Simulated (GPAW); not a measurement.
**A GW run on RbCl (Fm-3m) in GPAW, with inputs changed**

What do changed inputs do to GW on RbCl (Fm-3m)?

Program: GPAW 26.7.0. Level of theory: PBE and many-body steps on it, plane waves. Results are calculated unless marked as measured.

## (1) The structure

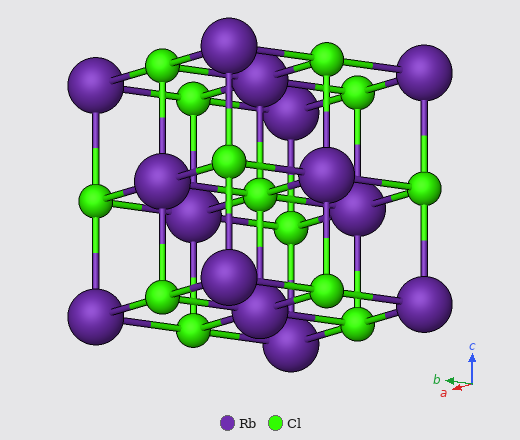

The starting structure, seen from a free direction (rubidium purple, chlorine green). This picture shows the conventional cell, with its axes. Some periodic images of atoms are drawn too.

Structure file:

```
Rb Cl
1.0
     0.00000    3.28950    3.28950
     3.28950    0.00000    3.28950
     3.28950    3.28950    0.00000
Rb Cl
1 1
Direct
  0.00000 0.00000 0.00000
  0.50000 0.50000 0.50000
```

The cell and positions come from the Crystallography Open Database and are kept as given unless a step says otherwise.

## (2) Base

This step: GPAW 26.7.0; G0W0 on PBE, plane waves, PAW.

G0W0 replaces the xc potential by the self-energy, built once from these orbitals. Only a window of levels is corrected, while the sums run over the empty bands that the input names.

Input file run.py:

```python
import json
import numpy as np
from gpaw.mpi import world
from gpaw.response.g0w0 import G0W0

gw = G0W0('full.gpw',
    filename='gw',
    kpts=[0],
    bands=(6, 10),
    ecut=105,
    nbands=173,
    integrate_gamma='WS',
    ppa=True)
gw.calculate()
res = {mode: {k: v for k, v in r.items() if k != 'sigma_eskwn'}
       for mode, r in gw.all_results.items()}

if world.rank == 0:
    with open('result.json', 'w') as f:
        json.dump(res, f, default=lambda x: x.tolist())
```

Launch:

```bash
mpirun -n 8 gpaw python run.py
```

Numbers of over 12 decimals in the logs are rounded to 6 here.

What it wrote:

```text
Using integrator: PointIntegrator
FrequencyGridDescriptor(from 0.000+0.000j to 0.000+27.211j eV, 2 points)
Nonperiodic BCs:  [False False False]
Using integrator: PointIntegrator
FrequencyGridDescriptor(from 0.000+0.000j to 0.000+27.211j eV, 2 points)
Nonperiodic BCs:  [False False False]
  ___  _ _ _
 |   || | | |
 | | || | | |
 |__ ||_____|
 |___|

BZ k-points: Symmetries present (total): 48

  [... matrices ...]
64 k-points: 4 x 4 x 4 Monkhorst-Pack grid + [1/8,1/8,1/8]
8 k-points in the irreducible part of the Brillouin zone
       k-points in crystal coordinates                weights
   0:     0.00000000    0.00000000    0.00000000          1/64
   1:     0.25000000    0.25000000    0.00000000          6/64
   2:     0.25000000    0.25000000    0.25000000          8/64
   3:     0.50000000    0.25000000   -0.25000000          6/64
   4:     0.50000000    0.25000000    0.25000000         12/64
   5:     0.50000000    0.50000000    0.00000000          3/64
   6:     0.50000000    0.50000000    0.25000000         24/64
   7:     0.50000000    0.50000000    0.50000000          4/64

Distributing spins, k-points and bands (1 x 1 x 4) over 8 processes
Number of blocks: 1

Quasi particle states:
k-points (IBZ indices): [0]
Band range: (6, 10)
  [... matrices ...]
Computational parameters:
Plane wave cut-off: 105 eV
Number of bands: 173
Coulomb cutoff: None
Broadening: 0.1 eV

fxc modes: GW
Kernel: RPA
Using Godby-Needs plasmon-pole approximation:
  Fitting energy: i*E0, E0 = 1.000 Hartree
Summing all q:

Calculating screened Coulomb potential
No Coulomb truncation
FrequencyGridDescriptor(from 0.000+0.000j to 0.000+27.211j eV, 2 points)
Removing empty qpoint cache files...

Calculating chi0 body with:
    Ground state adapter containing:
    Number of spins: 1
    Number of kpoints: 64
    Number of irreducible kpoints: 8
    Number of completely occupied states: 8
    Number of partially occupied states: 8
    Occupied states memory: 1.6875 M / cpu

    Linear response parametrization:
    q_c: [0.0, 0.0, 0.0]
    Number of frequency points: 2
    Planewave cutoff: 105.0
    Number of bands: 173
    Number of planewaves: 169
    Broadening (eta): 1e-06
    comm.size: 8
    kncomm.size: 8
    blockcomm.size: 1

    Memory estimate of potentially large arrays:
        chi0_wGG: 0.871613 M / cpu
Integrating chi0 body.

Symmetries of q_c:
    Direct symmetries (Uq -> q): 48
    Indirect symmetries (TUq -> q): 0
In total 48 allowed symmetries.

  [... matrices ...]
8 groups of equivalent kpoints. 87.5% reduction.

Integral kind: response function
Integrating chi0 head and wings.

Symmetries of q_c:
    Direct symmetries (Uq -> q): 48
    Indirect symmetries (TUq -> q): 0
In total 48 allowed symmetries.

  [... matrices ...]
8 groups of equivalent kpoints. 87.5% reduction.

Integral kind: response function wings

Calculating chi0 body with:
    Ground state adapter containing:
    Number of spins: 1
    Number of kpoints: 64
    Number of irreducible kpoints: 8
    Number of completely occupied states: 8
    Number of partially occupied states: 8
    Occupied states memory: 1.6875 M / cpu

    Linear response parametrization:
[... the further q-points ...]

Results:
f:      Occupation numbers
eps:     KS-eigenvalues [eV]
vxc:     KS vxc [eV]
exx:     Exact exchange [eV]
sigma:   Self-energies [eV]
dsigma:  Self-energy derivatives
Z:       Renormalization factors
qp:      QP-energies [eV]

k-point 0 (0): (0.000, 0.000, 0.000)                GW
band       f     eps     vxc     exx   sigma  dsigma       Z      qp
                                                                   GW
   6   1.000  -0.219 -16.227 -20.648   2.008  -0.263   0.792  -2.131
   7   1.000  -0.219 -16.227 -20.648   2.008  -0.263   0.792  -2.131
   8   0.000   4.786  -7.697  -4.119  -2.838  -0.134   0.882   5.438
   9   0.000   7.767  -8.240  -3.917  -2.907  -0.134   0.882   9.016
```

The job ended after 27 s (8 MPI ranks of Intel Xeon 6975P-C (Granite Rapids), shared host; peak memory 2.3 GiB; 3.6 min of CPU time).

This step gave:

```
G0W0 gap on the points computed              : 7.568 eV
least direct G0W0 gap on the computed points : 7.568 eV
Z at the valence top                         : 0.7918
Z at the conduction bottom                   : 0.8815
starting gap on the mesh                     : 5.005 eV
k of the valence top                         : 0, 0, 0
k of the conduction bottom                   : 0, 0, 0
```

The gap on the mesh goes from 5.01 eV to 7.57 eV, a correction of +2.56 eV.

## (3) Fewer bands

Edit run.py of step 2 so:

```diff
@@ -9,4 +9,4 @@
     bands=(6, 10),
-    ecut=105,
-    nbands=173,
+    ecut=140,
+    nbands=12,
     integrate_gamma='WS',
```

Launch:

```bash
mpirun -n 8 gpaw python run.py
```

What it wrote:

```text
Using integrator: PointIntegrator
FrequencyGridDescriptor(from 0.000+0.000j to 0.000+27.211j eV, 2 points)
Nonperiodic BCs:  [False False False]
Using integrator: PointIntegrator
FrequencyGridDescriptor(from 0.000+0.000j to 0.000+27.211j eV, 2 points)
Nonperiodic BCs:  [False False False]
  ___  _ _ _
 |   || | | |
 | | || | | |
 |__ ||_____|
 |___|

BZ k-points: Symmetries present (total): 48

  [... matrices ...]
64 k-points: 4 x 4 x 4 Monkhorst-Pack grid + [1/8,1/8,1/8]
8 k-points in the irreducible part of the Brillouin zone
       k-points in crystal coordinates                weights
   0:     0.00000000    0.00000000    0.00000000          1/64
   1:     0.25000000    0.25000000    0.00000000          6/64
   2:     0.25000000    0.25000000    0.25000000          8/64
[...]
6:     0.50000000    0.50000000    0.25000000         24/64
   7:     0.50000000    0.50000000    0.50000000          4/64

Distributing spins, k-points and bands (1 x 1 x 4) over 8 processes
Number of blocks: 1

Quasi particle states:
k-points (IBZ indices): [0]
Band range: (6, 10)
  [... matrices ...]
Computational parameters:
Plane wave cut-off: 140 eV
Number of bands: 12
Coulomb cutoff: None
Broadening: 0.1 eV

fxc modes: GW
Kernel: RPA
Using Godby-Needs plasmon-pole approximation:
  Fitting energy: i*E0, E0 = 1.000 Hartree
Summing all q:

Calculating screened Coulomb potential
No Coulomb truncation
FrequencyGridDescriptor(from 0.000+0.000j to 0.000+27.211j eV, 2 points)
Removing empty qpoint cache files...

Calculating chi0 body with:
    Ground state adapter containing:
    Number of spins: 1
    Number of kpoints: 64
    Number of irreducible kpoints: 8
    Number of completely occupied states: 8
    Number of partially occupied states: 8
    Occupied states memory: 1.6875 M / cpu

    Linear response parametrization:
    q_c: [0.0, 0.0, 0.0]
    Number of frequency points: 2
    Planewave cutoff: 140.0
    Number of bands: 12
    Number of planewaves: 283
    Broadening (eta): 1e-06
    comm.size: 8
    kncomm.size: 8
    blockcomm.size: 1

    Memory estimate of potentially large arrays:
        chi0_wGG: 2.444122 M / cpu
Integrating chi0 body.

Symmetries of q_c:
    Direct symmetries (Uq -> q): 48
    Indirect symmetries (TUq -> q): 0
In total 48 allowed symmetries.

  [... matrices ...]
8 groups of equivalent kpoints. 87.5% reduction.

Integral kind: response function
Integrating chi0 head and wings.

Symmetries of q_c:
    Direct symmetries (Uq -> q): 48
    Indirect symmetries (TUq -> q): 0
In total 48 allowed symmetries.

  [... matrices ...]
8 groups of equivalent kpoints. 87.5% reduction.

Integral kind: response function wings

Calculating chi0 body with:
    Ground state adapter containing:
    Number of spins: 1
    Number of kpoints: 64
    Number of irreducible kpoints: 8
    Number of completely occupied states: 8
    Number of partially occupied states: 8
    Occupied states memory: 1.6875 M / cpu

    Linear response parametrization:
[... the further q-points ...]

Results:
f:      Occupation numbers
eps:     KS-eigenvalues [eV]
vxc:     KS vxc [eV]
exx:     Exact exchange [eV]
sigma:   Self-energies [eV]
dsigma:  Self-energy derivatives
Z:       Renormalization factors
qp:      QP-energies [eV]

k-point 0 (0): (0.000, 0.000, 0.000)                GW
band       f     eps     vxc     exx   sigma  dsigma       Z      qp
                                                                   GW
   6   1.000  -0.219 -16.227 -20.648   2.591  -0.209   0.827  -1.733
   7   1.000  -0.219 -16.227 -20.648   2.591  -0.209   0.827  -1.733
   8   0.000   4.786  -7.697  -4.119  -1.360  -0.110   0.901   6.784
   9   0.000   7.767  -8.240  -3.917  -1.146  -0.097   0.912  10.664
```

The job ended after 13 s (8 MPI ranks; peak memory 2.2 GiB; 1.7 min of CPU time).

This step gave:

```
G0W0 gap on the points computed              : 8.517 eV
least direct G0W0 gap on the computed points : 8.517 eV
Z at the valence top                         : 0.8269
Z at the conduction bottom                   : 0.9011
starting gap on the mesh                     : 5.005 eV
k of the valence top                         : 0, 0, 0
k of the conduction bottom                   : 0, 0, 0
```

## (4) Point off the mesh

Edit run.py of step 3 so:

```diff
@@ -7,6 +7,6 @@
     filename='gw',
-    kpts=[0],
+    kpts=[[0.137, 0.291, 0]],
     bands=(6, 10),
     ecut=140,
-    nbands=12,
+    nbands=267,
     integrate_gamma='WS',
```

Launch:

```bash
mpirun -n 8 gpaw python run.py
```

What it wrote:

```text

--- the script ended with ---
ValueError: Could not find k-point: [0.137, 0.291, 0]
```

The job ended after 13 s (8 MPI ranks; peak memory 1.2 GiB).

The run stopped with an error after 13 s.

The program's words: ValueError: Could not find k-point: [0.137, 0.291, 0]

The fault put into this input: point off the mesh.

## (5) The runs together

Times are wall times on 8 MPI ranks of Intel Xeon 6975P-C (Granite Rapids), shared host, good to a factor of about two.

```tsv
run	mesh	bands	screening cutoff (eV)	DFT gap (eV)	gap on the mesh (eV)	direct (eV)	time
base	4×4×4	173	105	5.005	7.568	7.568	27 s
fewer bands	4×4×4	12	140	5.005	8.517	8.517	13 s
```

## (6) Results

| Quantity | Value |
| --- | --- |
| base | 7.568 eV |
| fewer bands | 8.517 eV |
| known limits | not at the basis limit; no spin-orbit coupling |

**Reading.** Fewer bands: +0.949 eV against base (keys changed: ecut_chi and nbands; the shift is their joint effect). Bands and cutoff are finite, so the gap is not at the basis limit. The miss can reach some tenths of an eV and take either sign; the mesh is an error of its own. These stock PAW sets were not made for GW. In the G0W0 runs levels were corrected at 1 k point alone, so a gap called «on the mesh» is the least over those, and an edge elsewhere would be missed. The many-body steps are scalar-relativistic: spin-orbit coupling is not in them.

[Paths, hosts, dates, memory and timing lines, banners, echoed tables and standing remarks are left out of the program output.]

[Logs are printed without paths, hosts, clocks, repeated set-up lines and the standing remarks that a program may print on its own settings, such as how far it seeks lower states.]

[Runs of the session that timed out or met a known fault of the program may be left out.]

[Hosts, paths, dates, database ids (printed as entryN), source tags and the programs' standing remarks are cut or masked in the printed files.]
